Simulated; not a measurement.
# AlH3 (triplet): wB97M-V, B2PLYP, RPA-PBE over vertical spin and charge gaps and displaced geometries, cc-pVTZ

Aim: run AlH3 (triplet) with these functionals over vertical spin and charge gaps and displaced geometries, and hold them against the top wave-function level at the same points.

Program: an electronic-structure code, Gaussian basis. Level of theory: cc-pVTZ, all electrons in the functionals, frozen cores in the correlation of double hybrids and RPA. These are calculated values, not measurements.

Plan: wB97M-V, B2PLYP, RPA-PBE, at charge 0, triplet; charge 0, singlet; charge 0, quintet; charge 1, doublet; charge 1, quartet; displaced geometry v1; displaced geometry v2.

28 further runs of the same task are left out: 6 for a known fault of the program, 8 that didn't finish, 14 set aside as unsound or not needed.

### 1 What is computed

The geometry is a PBE0/def2-TZVP stationary point (not a proven minimum).

4 atoms, charge 0, spin multiplicity 3.

Atoms are counted from 1 here; the program's logs count them from 0.

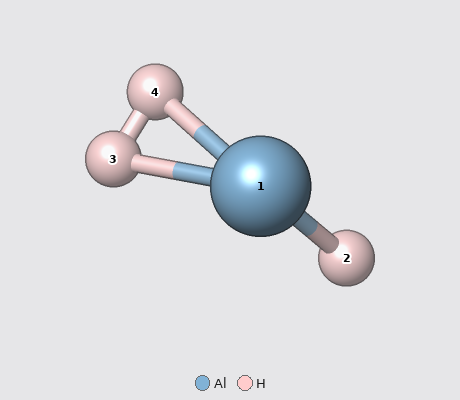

The structure; aluminium light blue, hydrogen pink; atoms are numbered from 1 in the order of the file.

No dispersion term is added; wB97M-V holds VV10 nonlocal correlation.

The geometry shown and the zero of energy belong to the point charge 0, triplet. The yardstick, UCCSDT(Q), and other wave-function levels (R restricted, U unrestricted, valence and pair active spaces) come from earlier runs.

### 2 wB97M-V, charge 0, triplet

in.yaml reads:

```yaml
crystal:
  periodic: [false, false, false]
  atoms:
    - {symbol: Al, position_ang: [0.000000, 0.074413, -0.095633]}
    - {symbol: H, position_ang: [0.000000, -1.372409, -0.753982]}
    - {symbol: H, position_ang: [0.420650, -0.309773, 1.656991]}
    - {symbol: H, position_ang: [-0.420650, -0.309773, 1.656991]}
basis:
  gaussian: {orbitals: cc-pVTZ}
magnetization: {spin_polarized: true, initial_magnetization: 2}
hamiltonian: {xc: {name: wB97M-V}}
output: {orbitals: {seedname: orbitals}}
```

On the command line:

```bash
$ dft run in.yaml --threads 1 --pin off --events-out ev --progress --plain --max-ram 2393MiB
```

Standard output, cut to the lines that bear on the results:

```text
Functional definition: wB97M-V
  name "wB97M-V"
  cite "Mardirossian & Head-Gordon, J. Chem. Phys. 144, 214110 (2016) doi:10.1063/1.4952647"
  cite "Becke, J. Chem. Phys. 107, 8554 (1997) doi:10.1063/1.475007"
  cite "Vydrov & Van Voorhis, J. Chem. Phys. 133, 244103 (2010) doi:10.1063/1.3521275"
  # Of w^i u^j: cxij and so on, Table III.
[...]
  gx(w, u) = 1 - cx + cx01*u + cx10*w
  gss(w, u) = css00 + css04*u^4 + css10*w + css20*w^2 + css43*w^4*u^3
  gos(w, u) = cos00 + cos10*w + (cos20 + cos21*u)*w^2 + (cos60 + cos61*u)*w^6
[...]
      + integral(e_c_pw_mod_opposite_spin*gos(b97_w_opposite, b97_u_opposite)) + vv10(b, c)
453 factors; their error is unknown
126 factors; integrals over basis functions are off by at most 3.9e-5 eV
[...]
mean field -6641.25619818 eV, -244.0616636781 hartree, gradient 2.9e-5 eV, S^2 2.001243; 0 other end points of the search recorded, 0 dependent functions left out
reference -6641.25623654 eV, -244.0616650878 hartree; 9, 7 occupied and 67, 69 virtual orbitals, 453 factors
Total energy: -6641.25623654 eV, -244.0616650878 hartree
```

It took 5.5 s on 1 thread of Arm Neoverse V2, shared host.

From the report: ⟨S²⟩ of the determinant 2.001 (pure triplet: 2.00).

### 3 wB97M-V, charge 0, singlet

in.yaml: that of step 2 with these lines changed.

```diff
@@ -9,4 +9,4 @@
   gaussian: {orbitals: cc-pVTZ}
-magnetization: {spin_polarized: true, initial_magnetization: 2}
+magnetization: {spin_polarized: true, initial_magnetization: 0}
 hamiltonian: {xc: {name: wB97M-V}}
-output: {orbitals: {seedname: orbitals}}
+output: {forces: true, orbitals: {seedname: orbitals}}
```

The command is unchanged.

Standard output, cut to the lines that bear on the results:

```text
Functional definition: wB97M-V
  name "wB97M-V"
  cite "Mardirossian & Head-Gordon, J. Chem. Phys. 144, 214110 (2016) doi:10.1063/1.4952647"
  cite "Becke, J. Chem. Phys. 107, 8554 (1997) doi:10.1063/1.475007"
  cite "Vydrov & Van Voorhis, J. Chem. Phys. 133, 244103 (2010) doi:10.1063/1.3521275"
  # Of w^i u^j: cxij and so on, Table III.
[...]
  gx(w, u) = 1 - cx + cx01*u + cx10*w
  gss(w, u) = css00 + css04*u^4 + css10*w + css20*w^2 + css43*w^4*u^3
  gos(w, u) = cos00 + cos10*w + (cos20 + cos21*u)*w^2 + (cos60 + cos61*u)*w^6
[...]
      + integral(e_c_pw_mod_opposite_spin*gos(b97_w_opposite, b97_u_opposite)) + vv10(b, c)
453 factors; their error is unknown
126 factors; integrals over basis functions are off by at most 3.9e-5 eV
[...]
mean field -6641.75464417 eV, -244.0799812304 hartree, gradient 2.1e-6 eV, S^2 0.000000; 1 other end points of the search recorded, 0 dependent functions left out
[...]
reference -6641.75468491 eV, -244.0799827274 hartree; 8, 8 occupied and 68, 68 virtual orbitals, 453 factors
Total energy: -6641.75468491 eV, -244.0799827274 hartree
Atom 0 at     0.000000     0.074413    -0.095633 Å, force    -0.000000     2.248107    -3.012266 eV/Å
Atom 1 at     0.000000    -1.372409    -0.753982 Å, force     0.000000    -0.939552     0.487073 eV/Å
Atom 2 at     0.420650    -0.309773     1.656991 Å, force    -2.730120    -0.654278     1.262596 eV/Å
Atom 3 at    -0.420650    -0.309773     1.656991 Å, force     2.730120    -0.654278     1.262596 eV/Å
Dipole moment:     0.000000    -0.219362     0.535111 e Å
```

Run time: 11 s. Hardware: 1 thread of Arm Neoverse V2, shared host.

From the report: ⟨S²⟩ of the determinant 0.000 (pure singlet: 0.00).

From charge 0, triplet: -0.498 eV.

### 4 wB97M-V, charge 0, quintet

in.yaml: that of step 3 with these lines changed.

```diff
@@ -9,3 +9,3 @@
   gaussian: {orbitals: cc-pVTZ}
-magnetization: {spin_polarized: true, initial_magnetization: 0}
+magnetization: {spin_polarized: true, initial_magnetization: 4}
 hamiltonian: {xc: {name: wB97M-V}}
```

The command is unchanged.

Standard output, cut to the lines that bear on the results:

```text
Functional definition: wB97M-V
  name "wB97M-V"
  cite "Mardirossian & Head-Gordon, J. Chem. Phys. 144, 214110 (2016) doi:10.1063/1.4952647"
  cite "Becke, J. Chem. Phys. 107, 8554 (1997) doi:10.1063/1.475007"
  cite "Vydrov & Van Voorhis, J. Chem. Phys. 133, 244103 (2010) doi:10.1063/1.3521275"
  # Of w^i u^j: cxij and so on, Table III.
[...]
  gx(w, u) = 1 - cx + cx01*u + cx10*w
  gss(w, u) = css00 + css04*u^4 + css10*w + css20*w^2 + css43*w^4*u^3
  gos(w, u) = cos00 + cos10*w + (cos20 + cos21*u)*w^2 + (cos60 + cos61*u)*w^6
[...]
      + integral(e_c_pw_mod_opposite_spin*gos(b97_w_opposite, b97_u_opposite)) + vv10(b, c)
453 factors; their error is unknown
126 factors; integrals over basis functions are off by at most 3.9e-5 eV
[...]
mean field -6633.64323883 eV, -243.7818925821 hartree, gradient 1.8e-5 eV, S^2 6.000421; 3 other end points of the search recorded, 0 dependent functions left out
[...]
reference -6633.64328181 eV, -243.7818941616 hartree; 10, 6 occupied and 66, 70 virtual orbitals, 453 factors
Total energy: -6633.64328181 eV, -243.7818941616 hartree
Atom 0 at     0.000000     0.074413    -0.095633 Å, force    -0.000000     3.598255    -0.983276 eV/Å
Atom 1 at     0.000000    -1.372409    -0.753982 Å, force     0.000000    -3.047578    -1.335360 eV/Å
Atom 2 at     0.420650    -0.309773     1.656991 Å, force    -0.732700    -0.275338     1.159318 eV/Å
Atom 3 at    -0.420650    -0.309773     1.656991 Å, force     0.732700    -0.275338     1.159318 eV/Å
Dipole moment:     0.000000    -0.292969     0.307478 e Å
```

Run time: 8 s. Hardware: 1 thread of Arm Neoverse V2, shared host.

From the report: ⟨S²⟩ of the determinant 6.000 (pure quintet: 6.00).

From charge 0, triplet: +7.613 eV.

### 5 wB97M-V, charge 1, doublet

in.yaml: that of step 4 with these lines changed.

```diff
@@ -9,4 +9,5 @@
   gaussian: {orbitals: cc-pVTZ}
-magnetization: {spin_polarized: true, initial_magnetization: 4}
+total_charge: 1
+magnetization: {spin_polarized: true, initial_magnetization: 1}
 hamiltonian: {xc: {name: wB97M-V}}
-output: {forces: true, orbitals: {seedname: orbitals}}
+output: {orbitals: {seedname: orbitals}}
```

The command is unchanged.

Standard output, cut to the lines that bear on the results:

```text
Functional definition: wB97M-V
  name "wB97M-V"
  cite "Mardirossian & Head-Gordon, J. Chem. Phys. 144, 214110 (2016) doi:10.1063/1.4952647"
  cite "Becke, J. Chem. Phys. 107, 8554 (1997) doi:10.1063/1.475007"
  cite "Vydrov & Van Voorhis, J. Chem. Phys. 133, 244103 (2010) doi:10.1063/1.3521275"
  # Of w^i u^j: cxij and so on, Table III.
[...]
  gx(w, u) = 1 - cx + cx01*u + cx10*w
  gss(w, u) = css00 + css04*u^4 + css10*w + css20*w^2 + css43*w^4*u^3
  gos(w, u) = cos00 + cos10*w + (cos20 + cos21*u)*w^2 + (cos60 + cos61*u)*w^6
[...]
      + integral(e_c_pw_mod_opposite_spin*gos(b97_w_opposite, b97_u_opposite)) + vv10(b, c)
453 factors; their error is unknown
126 factors; integrals over basis functions are off by at most 3.9e-5 eV
[...]
mean field -6634.45705598 eV, -243.8117998109 hartree, gradient 2.6e-5 eV, S^2 0.753143; 0 other end points of the search recorded, 0 dependent functions left out
reference -6634.45709813 eV, -243.8118013599 hartree; 8, 7 occupied and 68, 69 virtual orbitals, 453 factors
Total energy: -6634.45709813 eV, -243.8118013599 hartree
```

Wall time 4.1 s (1 thread of Arm Neoverse V2, shared host).

From the report: ⟨S²⟩ of the determinant 0.753 (pure doublet: 0.75).

From charge 0, triplet: +6.799 eV.

### 6 wB97M-V, charge 1, quartet

in.yaml: that of step 5 with these lines changed.

```diff
@@ -10,3 +10,3 @@
 total_charge: 1
-magnetization: {spin_polarized: true, initial_magnetization: 1}
+magnetization: {spin_polarized: true, initial_magnetization: 3}
 hamiltonian: {xc: {name: wB97M-V}}
```

Launched as before.

Standard output, cut to the lines that bear on the results:

```text
Functional definition: wB97M-V
  name "wB97M-V"
  cite "Mardirossian & Head-Gordon, J. Chem. Phys. 144, 214110 (2016) doi:10.1063/1.4952647"
  cite "Becke, J. Chem. Phys. 107, 8554 (1997) doi:10.1063/1.475007"
  cite "Vydrov & Van Voorhis, J. Chem. Phys. 133, 244103 (2010) doi:10.1063/1.3521275"
  # Of w^i u^j: cxij and so on, Table III.
[...]
  gx(w, u) = 1 - cx + cx01*u + cx10*w
  gss(w, u) = css00 + css04*u^4 + css10*w + css20*w^2 + css43*w^4*u^3
  gos(w, u) = cos00 + cos10*w + (cos20 + cos21*u)*w^2 + (cos60 + cos61*u)*w^6
[...]
      + integral(e_c_pw_mod_opposite_spin*gos(b97_w_opposite, b97_u_opposite)) + vv10(b, c)
453 factors; their error is unknown
126 factors; integrals over basis functions are off by at most 3.9e-5 eV
[...]
mean field -6629.12460521 eV, -243.6158358595 hartree, gradient 3.1e-5 eV, S^2 3.750418; 0 other end points of the search recorded, 0 dependent functions left out
reference -6629.12464543 eV, -243.6158373373 hartree; 9, 6 occupied and 67, 70 virtual orbitals, 453 factors
Total energy: -6629.12464543 eV, -243.6158373373 hartree
```

Wall time 4.6 s (1 thread of Arm Neoverse V2, shared host).

From the report: ⟨S²⟩ of the determinant 3.750 (pure quartet: 3.75).

From charge 0, triplet: +12.132 eV.

### 7 wB97M-V, displaced geometry v1

in.yaml reads:

```yaml
crystal:
  periodic: [false, false, false]
  atoms:
    - {symbol: Al, position_ang: [0.000314, 0.074165, -0.092647]}
    - {symbol: H, position_ang: [-0.000519, -1.388800, -0.762149]}
    - {symbol: H, position_ang: [0.468095, -0.266854, 1.606210]}
    - {symbol: H, position_ang: [-0.475982, -0.329668, 1.636013]}
basis:
  gaussian: {orbitals: cc-pVTZ}
magnetization: {spin_polarized: true, initial_magnetization: 2}
hamiltonian: {xc: {name: wB97M-V}}
output: {orbitals: {seedname: orbitals}}
```

Launched as before.

Standard output, cut to the lines that bear on the results:

```text
Functional definition: wB97M-V
  name "wB97M-V"
  cite "Mardirossian & Head-Gordon, J. Chem. Phys. 144, 214110 (2016) doi:10.1063/1.4952647"
  cite "Becke, J. Chem. Phys. 107, 8554 (1997) doi:10.1063/1.475007"
  cite "Vydrov & Van Voorhis, J. Chem. Phys. 133, 244103 (2010) doi:10.1063/1.3521275"
  # Of w^i u^j: cxij and so on, Table III.
[...]
  gx(w, u) = 1 - cx + cx01*u + cx10*w
  gss(w, u) = css00 + css04*u^4 + css10*w + css20*w^2 + css43*w^4*u^3
  gos(w, u) = cos00 + cos10*w + (cos20 + cos21*u)*w^2 + (cos60 + cos61*u)*w^6
[...]
      + integral(e_c_pw_mod_opposite_spin*gos(b97_w_opposite, b97_u_opposite)) + vv10(b, c)
453 factors; their error is unknown
126 factors; integrals over basis functions are off by at most 3.2e-5 eV
[...]
mean field -6641.20408246 eV, -244.0597484605 hartree, gradient 9.6e-6 eV, S^2 2.001311; 0 other end points of the search recorded, 0 dependent functions left out
reference -6641.20412135 eV, -244.0597498898 hartree; 9, 7 occupied and 67, 69 virtual orbitals, 453 factors
Total energy: -6641.20412135 eV, -244.0597498898 hartree
```

Wall time 5.5 s (1 thread of Arm Neoverse V2, shared host).

From the report: ⟨S²⟩ of the determinant 2.001 (pure triplet: 2.00).

From charge 0, triplet: +0.052 eV.

### 8 wB97M-V, displaced geometry v2

in.yaml reads:

```yaml
crystal:
  periodic: [false, false, false]
  atoms:
    - {symbol: Al, position_ang: [0.008676, 0.077604, -0.096864]}
    - {symbol: H, position_ang: [-0.156198, -1.360844, -0.743619]}
    - {symbol: H, position_ang: [0.341072, -0.330632, 1.659174]}
    - {symbol: H, position_ang: [-0.417119, -0.385902, 1.677388]}
basis:
  gaussian: {orbitals: cc-pVTZ}
magnetization: {spin_polarized: true, initial_magnetization: 2}
hamiltonian: {xc: {name: wB97M-V}}
output: {orbitals: {seedname: orbitals}}
```

Same command.

Standard output, cut to the lines that bear on the results:

```text
Functional definition: wB97M-V
  name "wB97M-V"
  cite "Mardirossian & Head-Gordon, J. Chem. Phys. 144, 214110 (2016) doi:10.1063/1.4952647"
  cite "Becke, J. Chem. Phys. 107, 8554 (1997) doi:10.1063/1.475007"
  cite "Vydrov & Van Voorhis, J. Chem. Phys. 133, 244103 (2010) doi:10.1063/1.3521275"
  # Of w^i u^j: cxij and so on, Table III.
[...]
  gx(w, u) = 1 - cx + cx01*u + cx10*w
  gss(w, u) = css00 + css04*u^4 + css10*w + css20*w^2 + css43*w^4*u^3
  gos(w, u) = cos00 + cos10*w + (cos20 + cos21*u)*w^2 + (cos60 + cos61*u)*w^6
[...]
      + integral(e_c_pw_mod_opposite_spin*gos(b97_w_opposite, b97_u_opposite)) + vv10(b, c)
453 factors; their error is unknown
126 factors; integrals over basis functions are off by at most 4.6e-5 eV
[...]
mean field -6641.19688418 eV, -244.0594839285 hartree, gradient 1.4e-5 eV, S^2 2.001274; 0 other end points of the search recorded, 0 dependent functions left out
reference -6641.19692212 eV, -244.0594853230 hartree; 9, 7 occupied and 67, 69 virtual orbitals, 453 factors
Total energy: -6641.19692212 eV, -244.0594853230 hartree
```

Run time: 5.5 s. Hardware: 1 thread of Arm Neoverse V2, shared host.

From the report: ⟨S²⟩ of the determinant 2.001 (pure triplet: 2.00).

From charge 0, triplet: +0.059 eV.

### 9 B2PLYP, charge 0, triplet

in.yaml reads:

```yaml
crystal:
  periodic: [false, false, false]
  atoms:
    - {symbol: Al, position_ang: [0.000000, 0.074413, -0.095633]}
    - {symbol: H, position_ang: [0.000000, -1.372409, -0.753982]}
    - {symbol: H, position_ang: [0.420650, -0.309773, 1.656991]}
    - {symbol: H, position_ang: [-0.420650, -0.309773, 1.656991]}
basis:
  gaussian: {orbitals: cc-pVTZ}
magnetization: {spin_polarized: true, initial_magnetization: 2}
hamiltonian: {xc: {name: B2PLYP}}
correlation: {electrons: outside_noble_gas}
```

The command is unchanged.

Standard output, cut to the lines that bear on the results:

```text
Functional definition: B2PLYP
  name "B2PLYP"
  cite "Grimme, J. Chem. Phys. 124, 034108 (2006) doi:10.1063/1.2148954"
  cite "Becke, Phys. Rev. A 38, 3098 (1988) doi:10.1103/PhysRevA.38.3098"
  cite "Lee, Yang & Parr, Phys. Rev. B 37, 785 (1988) doi:10.1103/PhysRevB.37.785"
[...]
437 factors; integrals over basis functions are off by at most 1.2e-3 eV
[...]
mean field -6638.14547511 eV, -243.9473467138 hartree, gradient 2.5e-6 eV, S^2 2.003354; 0 other end points of the search recorded, 0 dependent functions left out
5 core orbitals not correlated: weight in the atoms' cores, before any rotation towards them, 1.000 or more for the frozen orbitals, at most 0.000 for the correlated occupied ones
reference -6638.14560942 eV, -243.9473516495 hartree; 4, 2 occupied and 67, 69 virtual orbitals, 437 factors
second order -2.86269348 eV of doubles, -0.00000000 eV of singles
Total energy: -6638.91853666 eV, -243.9757562016 hartree
```

It took 1.4 s on 1 thread of Arm Neoverse V2, shared host.

From the report: ⟨S²⟩ of the determinant 2.003 (pure triplet: 2.00).

### 10 B2PLYP, charge 0, singlet

in.yaml: that of step 9 with these lines changed.

```diff
@@ -9,3 +9,3 @@
   gaussian: {orbitals: cc-pVTZ}
-magnetization: {spin_polarized: true, initial_magnetization: 2}
+magnetization: {spin_polarized: true, initial_magnetization: 0}
 hamiltonian: {xc: {name: B2PLYP}}
```

Same command.

Standard output, cut to the lines that bear on the results:

```text
Functional definition: B2PLYP
  name "B2PLYP"
  cite "Grimme, J. Chem. Phys. 124, 034108 (2006) doi:10.1063/1.2148954"
  cite "Becke, Phys. Rev. A 38, 3098 (1988) doi:10.1103/PhysRevA.38.3098"
  cite "Lee, Yang & Parr, Phys. Rev. B 37, 785 (1988) doi:10.1103/PhysRevB.37.785"
[...]
437 factors; integrals over basis functions are off by at most 1.2e-3 eV
[...]
mean field -6638.42036662 eV, -243.9574487904 hartree, gradient 6.4e-6 eV, S^2 0.518592; 7 other end points of the search recorded, 0 dependent functions left out
5 core orbitals not correlated: weight in the atoms' cores, before any rotation towards them, 1.000 or more for the frozen orbitals, at most 0.000 for the correlated occupied ones
reference -6638.42049526 eV, -243.9574535179 hartree; 3, 3 occupied and 68, 68 virtual orbitals, 437 factors
second order -3.08904467 eV of doubles, -0.00000000 eV of singles
Total energy: -6639.25453733 eV, -243.9881039983 hartree
```

It took 3.7 s on 1 thread of Arm Neoverse V2, shared host.

From the report: ⟨S²⟩ of the determinant 0.519 (pure singlet: 0.00). The determinant is far from a pure spin state, so its energy mixes those of several spin states (harmless only where they are near-degenerate, as at dissociation).

From charge 0, triplet: -0.336 eV.

### 11 B2PLYP, charge 0, quintet

in.yaml: that of step 10 with these lines changed.

```diff
@@ -9,3 +9,3 @@
   gaussian: {orbitals: cc-pVTZ}
-magnetization: {spin_polarized: true, initial_magnetization: 0}
+magnetization: {spin_polarized: true, initial_magnetization: 4}
 hamiltonian: {xc: {name: B2PLYP}}
```

Launched as before.

Standard output, cut to the lines that bear on the results:

```text
Functional definition: B2PLYP
  name "B2PLYP"
  cite "Grimme, J. Chem. Phys. 124, 034108 (2006) doi:10.1063/1.2148954"
  cite "Becke, Phys. Rev. A 38, 3098 (1988) doi:10.1103/PhysRevA.38.3098"
  cite "Lee, Yang & Parr, Phys. Rev. B 37, 785 (1988) doi:10.1103/PhysRevB.37.785"
[...]
437 factors; integrals over basis functions are off by at most 1.2e-3 eV
[...]
mean field -6630.88438399 eV, -243.6805065367 hartree, gradient 7.1e-6 eV, S^2 6.001412; 4 other end points of the search recorded, 0 dependent functions left out
5 core orbitals not correlated: weight in the atoms' cores, before any rotation towards them, 1.000 or more for the frozen orbitals, at most 0.000 for the correlated occupied ones
reference -6630.88452151 eV, -243.6805115905 hartree; 5, 1 occupied and 66, 70 virtual orbitals, 437 factors
second order -2.06431891 eV of doubles, -0.00000000 eV of singles
Total energy: -6631.44188761 eV, -243.7009944170 hartree
```

Run time: 2.2 s. Hardware: 1 thread of Arm Neoverse V2, shared host.

From the report: ⟨S²⟩ of the determinant 6.001 (pure quintet: 6.00).

From charge 0, triplet: +7.477 eV.

### 12 B2PLYP, charge 1, doublet

in.yaml: that of step 11 with these lines changed.

```diff
@@ -9,3 +9,4 @@
   gaussian: {orbitals: cc-pVTZ}
-magnetization: {spin_polarized: true, initial_magnetization: 4}
+total_charge: 1
+magnetization: {spin_polarized: true, initial_magnetization: 1}
 hamiltonian: {xc: {name: B2PLYP}}
```

Launched as before.

Standard output, cut to the lines that bear on the results:

```text
Functional definition: B2PLYP
  name "B2PLYP"
  cite "Grimme, J. Chem. Phys. 124, 034108 (2006) doi:10.1063/1.2148954"
  cite "Becke, Phys. Rev. A 38, 3098 (1988) doi:10.1103/PhysRevA.38.3098"
  cite "Lee, Yang & Parr, Phys. Rev. B 37, 785 (1988) doi:10.1103/PhysRevB.37.785"
[...]
437 factors; integrals over basis functions are off by at most 1.2e-3 eV
[...]
mean field -6631.40820131 eV, -243.6997564683 hartree, gradient 2.7e-6 eV, S^2 0.756750; 0 other end points of the search recorded, 0 dependent functions left out
5 core orbitals not correlated: weight in the atoms' cores, before any rotation towards them, 1.000 or more for the frozen orbitals, at most 0.000 for the correlated occupied ones
reference -6631.40832983 eV, -243.6997611913 hartree; 3, 2 occupied and 68, 69 virtual orbitals, 437 factors
second order -2.39852858 eV of doubles, -0.00000000 eV of singles
Total energy: -6632.05593255 eV, -243.7235601521 hartree
```

It took 1.4 s on 1 thread of Arm Neoverse V2, shared host.

From the report: ⟨S²⟩ of the determinant 0.757 (pure doublet: 0.75).

From charge 0, triplet: +6.863 eV.

### 13 B2PLYP, charge 1, quartet

in.yaml: that of step 12 with these lines changed.

```diff
@@ -10,3 +10,3 @@
 total_charge: 1
-magnetization: {spin_polarized: true, initial_magnetization: 1}
+magnetization: {spin_polarized: true, initial_magnetization: 3}
 hamiltonian: {xc: {name: B2PLYP}}
```

The command is unchanged.

Standard output, cut to the lines that bear on the results:

```text
Functional definition: B2PLYP
  name "B2PLYP"
  cite "Grimme, J. Chem. Phys. 124, 034108 (2006) doi:10.1063/1.2148954"
  cite "Becke, Phys. Rev. A 38, 3098 (1988) doi:10.1103/PhysRevA.38.3098"
  cite "Lee, Yang & Parr, Phys. Rev. B 37, 785 (1988) doi:10.1103/PhysRevB.37.785"
[...]
437 factors; integrals over basis functions are off by at most 1.2e-3 eV
[...]
mean field -6626.49900032 eV, -243.5193466594 hartree, gradient 6.6e-6 eV, S^2 3.750911; 0 other end points of the search recorded, 0 dependent functions left out
5 core orbitals not correlated: weight in the atoms' cores, before any rotation towards them, 1.000 or more for the frozen orbitals, at most 0.000 for the correlated occupied ones
reference -6626.49913049 eV, -243.5193514429 hartree; 4, 1 occupied and 67, 70 virtual orbitals, 437 factors
second order -1.67301924 eV of doubles, -0.00000000 eV of singles
Total energy: -6626.95084568 eV, -243.5359516702 hartree
```

Wall time 1.4 s (1 thread of Arm Neoverse V2, shared host).

From the report: ⟨S²⟩ of the determinant 3.751 (pure quartet: 3.75).

From charge 0, triplet: +11.968 eV.

(Part 1 of 2 ends here.)
